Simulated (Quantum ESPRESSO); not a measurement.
## CdTe: single-point calculation

- system: CdTe (F-43m, 2 atoms in the cell)
- method: Kohn-Sham DFT of a periodic cell, PBE, SG15 PBE 1.2, no spin polarisation (Quantum ESPRESSO 7.5)

The structure derives from an entry of the Crystallography Open Database.

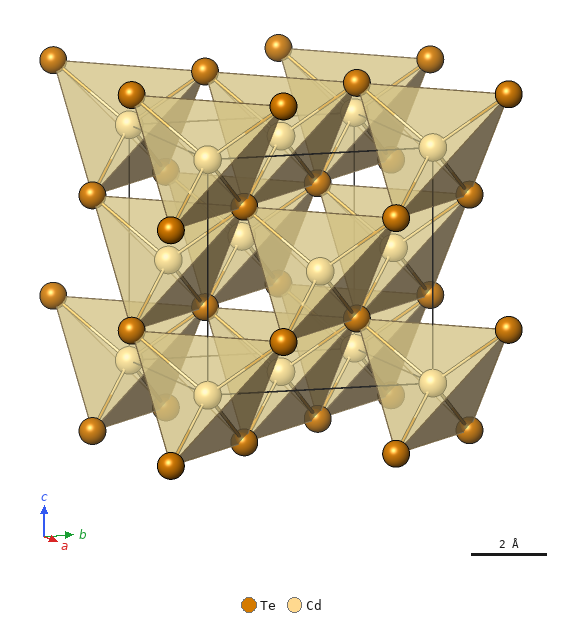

The structure (polyhedral view of the cell 4 times as large as that of the calculation, set on its symmetry axes, seen slightly off an axis; polyhedra are completed across the faces of the cell).

The input:
```
&CONTROL
  calculation = 'scf'
  prefix = 'pwscf'
  outdir = './tmp'
  pseudo_dir = './pseudo'
  tprnfor = .true.
  tstress = .true.
  disk_io = 'nowf'
/
&SYSTEM
  ibrav = 0
  nat = 2
  ntyp = 2
  ecutwfc = 70
  nbnd = 26
  occupations = 'smearing'
  smearing = 'fd'
  degauss = 0.00367493
/
&ELECTRONS
  conv_thr = 4d-10
  electron_maxstep = 120
  mixing_beta = 0.5
/
ATOMIC_SPECIES
Te   127.6000 Te_ONCV_PBE-1.2.upf
Cd   112.4140 Cd_ONCV_PBE-1.2.upf
CELL_PARAMETERS angstrom
   0.0000000000    3.2050000000    3.2050000000
   3.2050000000    0.0000000000    3.2050000000
   3.2050000000    3.2050000000    0.0000000000
ATOMIC_POSITIONS crystal
Te     0.7500000000    0.7500000000    0.7500000000
Cd     0.0000000000    0.0000000000    0.0000000000
K_POINTS automatic
4 4 4 0 0 0
```

Run on 2 threads of Arm Neoverse V2, 24 GiB of memory available, shared host.

Command:
```bash
OMP_NUM_THREADS=1 mpirun -n 2 pw.x -nk 2 -in pw.in > pw.out
```

Log:
```
This program is part of the open-source Quantum ESPRESSO suite
     for quantum simulation of materials; please cite
         "P. Giannozzi et al., J. Phys.:Condens. Matter 21 395502 (2009);
         "P. Giannozzi et al., J. Phys.:Condens. Matter 29 465901 (2017);
         "P. Giannozzi et al., J. Chem. Phys. 152 154105 (2020);
          URL
     in publications or presentations arising from this work. More details at

     Message from routine setup:
     using ibrav=0 with symmetry is DISCOURAGED, use correct ibrav instead

     K-points division:     npool     =       2
     Subspace diagonalization in iterative solution of the eigenvalue problem:
     a serial algorithm will be used

     G-vector sticks info
     --------------------
     sticks:   dense  smooth     PW     G-vecs:    dense   smooth      PW
     Sum        1417    1417    409                35149    35149    5329

     Using Slab Decomposition

     bravais-lattice index     =            0
     lattice parameter (alat)  =       8.5653  a.u.
     unit-cell volume          =     444.3352 (a.u.)^3
     number of atoms/cell      =            2
     number of atomic types    =            2
     number of electrons       =        36.00
     number of Kohn-Sham states=           26
     kinetic-energy cutoff     =      70.0000  Ry
     charge density cutoff     =     280.0000  Ry
     scf convergence threshold =      4.0E-10
     mixing beta               =       0.5000
     number of iterations used =            8  plain     mixing
     Exchange-correlation= PBE
                           (   1   4   3   4   0   0   0)

     celldm(1)=   8.565287  celldm(2)=   0.000000  celldm(3)=   0.000000
     celldm(4)=   0.000000  celldm(5)=   0.000000  celldm(6)=   0.000000

     crystal axes: (cart. coord. in units of alat)
               a(1) = (   0.000000   0.707107   0.707107 )
               a(2) = (   0.707107   0.000000   0.707107 )
               a(3) = (   0.707107   0.707107   0.000000 )

     reciprocal axes: (cart. coord. in units 2 pi/alat)
               b(1) = ( -0.707107  0.707107  0.707107 )
               b(2) = (  0.707107 -0.707107  0.707107 )
               b(3) = (  0.707107  0.707107 -0.707107 )

     PseudoPot. # 1 for Te read from file:
     Te_ONCV_PBE-1.2.upf
     Pseudo is Norm-conserving, Zval = 16.0
     Generated using ONCVPSP code by D. R. Hamann
     Using radial grid of  602 points,  6 beta functions with:
                l(1) =   0
                l(2) =   0
                l(3) =   1
                l(4) =   1
                l(5) =   2
                l(6) =   2

     PseudoPot. # 2 for Cd read from file:
     Cd_ONCV_PBE-1.2.upf
     Pseudo is Norm-conserving, Zval = 20.0
     Generated using ONCVPSP code by D. R. Hamann
     Using radial grid of  602 points,  6 beta functions with:
                l(1) =   0
                l(2) =   0
                l(3) =   1
                l(4) =   1
                l(5) =   2
                l(6) =   2

     atomic species   valence    mass     pseudopotential
     Te               16.00   127.60000     Te( 1.00)
     Cd               20.00   112.41400     Cd( 1.00)

     24 Sym. Ops. (no inversion) found

   Cartesian axes

     site n.     atom                  positions (alat units)
         1        Te     tau(   1) = (   1.0606602   1.0606602   1.0606602  )
         2        Cd     tau(   2) = (   0.0000000   0.0000000   0.0000000  )

     number of k points=     8  Fermi-Dirac smearing, width (Ry)=  0.0037
                       cart. coord. in units 2pi/alat
        k(    1) = (   0.0000000   0.0000000   0.0000000), wk =   0.0312500
        k(    2) = (   0.1767767   0.1767767  -0.1767767), wk =   0.2500000
        k(    3) = (  -0.3535534  -0.3535534   0.3535534), wk =   0.1250000
        k(    4) = (   0.3535534   0.0000000   0.0000000), wk =   0.1875000
        k(    5) = (  -0.1767767  -0.5303301   0.5303301), wk =   0.7500000
        k(    6) = (   0.0000000  -0.3535534   0.3535534), wk =   0.3750000
        k(    7) = (  -0.7071068   0.0000000   0.0000000), wk =   0.0937500
        k(    8) = (  -0.7071068   0.3535534   0.0000000), wk =   0.1875000

     Dense  grid:    35149 G-vectors     FFT dimensions: (  45,  45,  45)

     Initial potential from superposition of free atoms

     starting charge      35.9267, renormalised to      36.0000
     Starting wfcs are random

     Self-consistent Calculation

     iteration #  1     ecut=    70.00 Ry     beta= 0.50
     Davidson diagonalization with overlap
     ethr =  1.00E-02,  avg # of iterations =  8.5

     Threshold (ethr) on eigenvalues was too large:
     Diagonalizing with lowered threshold

     Davidson diagonalization with overlap
     ethr =  2.29E-04,  avg # of iterations =  3.8

     total energy              =    -485.69126496 Ry
     estimated scf accuracy    <       0.06629440 Ry

     iteration #  2     ecut=    70.00 Ry     beta= 0.50
     Davidson diagonalization with overlap
     ethr =  1.84E-04,  avg # of iterations =  2.0

     total energy              =    -485.70825617 Ry
     estimated scf accuracy    <       0.00493800 Ry

     iteration #  3     ecut=    70.00 Ry     beta= 0.50
     Davidson diagonalization with overlap
     ethr =  1.37E-05,  avg # of iterations =  3.0

     total energy              =    -485.70874451 Ry
     estimated scf accuracy    <       0.00080203 Ry

     iteration #  4     ecut=    70.00 Ry     beta= 0.50
     Davidson diagonalization with overlap
     ethr =  2.23E-06,  avg # of iterations =  3.6

     total energy              =    -485.70880873 Ry
     estimated scf accuracy    <       0.00003646 Ry

     iteration #  5     ecut=    70.00 Ry     beta= 0.50
     Davidson diagonalization with overlap
     ethr =  1.01E-07,  avg # of iterations =  2.0

     total energy              =    -485.70881480 Ry
     estimated scf accuracy    <       0.00000406 Ry

     iteration #  6     ecut=    70.00 Ry     beta= 0.50
     Davidson diagonalization with overlap
     ethr =  1.13E-08,  avg # of iterations =  2.0

     total energy              =    -485.70881512 Ry
     estimated scf accuracy    <       0.00000060 Ry

     iteration #  7     ecut=    70.00 Ry     beta= 0.50
     Davidson diagonalization with overlap
     ethr =  1.68E-09,  avg # of iterations =  2.0

     total energy              =    -485.70881527 Ry
     estimated scf accuracy    <       0.00000001 Ry

     iteration #  8     ecut=    70.00 Ry     beta= 0.50
     Davidson diagonalization with overlap
     ethr =  3.02E-11,  avg # of iterations =  2.0

     total energy              =    -485.70881528 Ry
     estimated scf accuracy    <          5.7E-10 Ry

     iteration #  9     ecut=    70.00 Ry     beta= 0.50
     Davidson diagonalization with overlap
     ethr =  1.59E-12,  avg # of iterations =  2.0

     End of self-consistent calculation

          k = 0.0000 0.0000 0.0000 (  4477 PWs)   bands (ev):

   -93.1972 -54.2511 -54.2511 -54.2511 -27.0411 -27.0411 -27.0411 -27.0299
   -27.0299  -2.2873   0.6588   0.6588   0.6588   0.9467   0.9467   9.0789
     9.0789   9.0789   9.9417  13.6682  13.6682  13.6682  16.6520  18.6018
    18.6018  19.2593

          k = 0.1768 0.1768-0.1768 (  4381 PWs)   bands (ev):

   -93.1972 -54.2512 -54.2511 -54.2511 -27.0412 -27.0409 -27.0409 -27.0298
   -27.0298  -2.0717   0.6982   0.6982   0.8681   0.9463   0.9463   6.2632
     8.6216   8.6216  11.1203  14.2420  14.2420  14.5146  17.4336  17.6073
    17.6073  20.1752

          k =-0.3536-0.3536 0.3536 (  4398 PWs)   bands (ev):

   -93.1972 -54.2512 -54.2512 -54.2512 -27.0412 -27.0408 -27.0408 -27.0297
   -27.0297  -1.8592   0.7286   0.7286   0.9567   0.9567   1.3260   4.4615
     8.2548   8.2548  10.9258  14.2653  14.2653  16.1945  17.8872  19.5717
    19.5717  20.7534

          k = 0.3536 0.0000 0.0000 (  4360 PWs)   bands (ev):

   -93.1972 -54.2512 -54.2512 -54.2512 -27.0414 -27.0407 -27.0407 -27.0300
   -27.0296  -2.0018   0.7441   0.7441   0.8261   0.9637   0.9734   6.3489
     7.9222   7.9222  12.0502  12.4141  15.6331  15.6331  15.9351  19.1398
    19.9525  21.0021

          k =-0.1768-0.5303 0.5303 (  4390 PWs)   bands (ev):

   -93.1972 -54.2512 -54.2512 -54.2512 -27.0414 -27.0407 -27.0406 -27.0299
   -27.0295  -1.7952   0.7648   0.7864   0.9003   0.9645   1.3824   4.8436
     6.8824   7.6158  12.0530  13.6295  15.3112  15.8941  18.2723  19.8096
    20.2668  20.8216

          k = 0.0000-0.3536 0.3536 (  4391 PWs)   bands (ev):

   -93.1972 -54.2512 -54.2512 -54.2512 -27.0411 -27.0409 -27.0408 -27.0297
   -27.0297  -1.8622   0.7470   0.7489   0.9378   0.9378   1.2350   5.2352
     6.8067   8.2211  12.2823  14.3009  14.8067  14.9637  17.1820  18.7875
    20.3717  20.7411

          k =-0.7071 0.0000 0.0000 (  4360 PWs)   bands (ev):

   -93.1972 -54.2512 -54.2512 -54.2512 -27.0417 -27.0404 -27.0404 -27.0300
   -27.0293  -1.7294   0.8270   0.8402   0.8402   0.9807   1.4773   4.6070
     7.1016   7.1016  11.6098  11.7405  18.1007  18.4263  18.4263  20.0818
    20.9270  20.9270

          k =-0.7071 0.3536 0.0000 (  4388 PWs)   bands (ev):

   -93.1972 -54.2512 -54.2512 -54.2512 -27.0411 -27.0410 -27.0404 -27.0299
   -27.0295  -1.7314   0.7957   0.7989   0.9141   0.9463   1.5699   4.7306
     6.6244   6.7407  13.4476  13.7519  14.6974  15.3844  18.9682  20.5293
    20.5608  20.8487

     the Fermi energy is     9.5378 ev

!    total energy              =    -485.70881528 Ry
     estimated scf accuracy    <          3.4E-10 Ry
     smearing contrib. (-TS)   =      -0.00000069 Ry
     internal energy E=F+TS    =    -485.70881459 Ry

     The total energy is F=E-TS. E is the sum of the following terms:
     one-electron contribution =    -303.72360568 Ry
     hartree contribution      =     154.99457355 Ry
     xc contribution           =     -46.31136408 Ry
     ewald contribution        =    -290.66841838 Ry

     convergence has been achieved in   9 iterations

     Forces acting on atoms (cartesian axes, Ry/au):

     atom    1 type  1   force =    -0.00000000   -0.00000000   -0.00000000
     atom    2 type  2   force =     0.00000000    0.00000000    0.00000000

     Total force =     0.000000     Total SCF correction =     0.000000

     Computing stress (Cartesian axis) and pressure

          total   stress  (Ry/bohr**3)                   (kbar)     P=       46.73
   0.00031767  -0.00000000  -0.00000000           46.73       -0.00       -0.00
  -0.00000000   0.00031767  -0.00000000           -0.00       46.73       -0.00
  -0.00000000  -0.00000000   0.00031767           -0.00       -0.00       46.73

=------------------------------------------------------------------------------=
   JOB DONE.
=------------------------------------------------------------------------------=
```

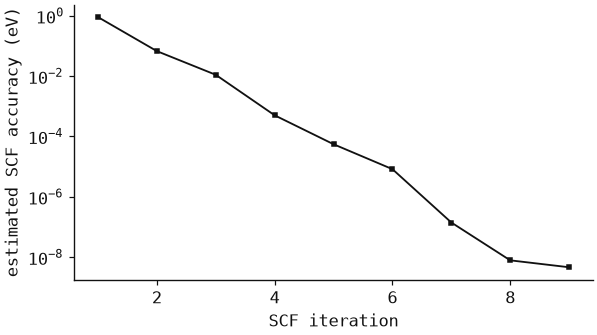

Convergence of the self-consistent field: estimated SCF accuracy against the iteration. The field takes 9 iterations in all.

Summary:

```csv
quantity,value
outcome,converged
space group (tolerance 0.01 Å),F-43m (216)
electrons treated,36
free energy,−6608.4051 eV
Fermi energy,9.538 eV
gap on the k-point mesh,0.86 eV
pressure,4.67 GPa
largest force (length of the vector),under 0.001 eV/Å
wall time,8.2 s (CPU time 16 s)
peak memory,0.16 GiB
```
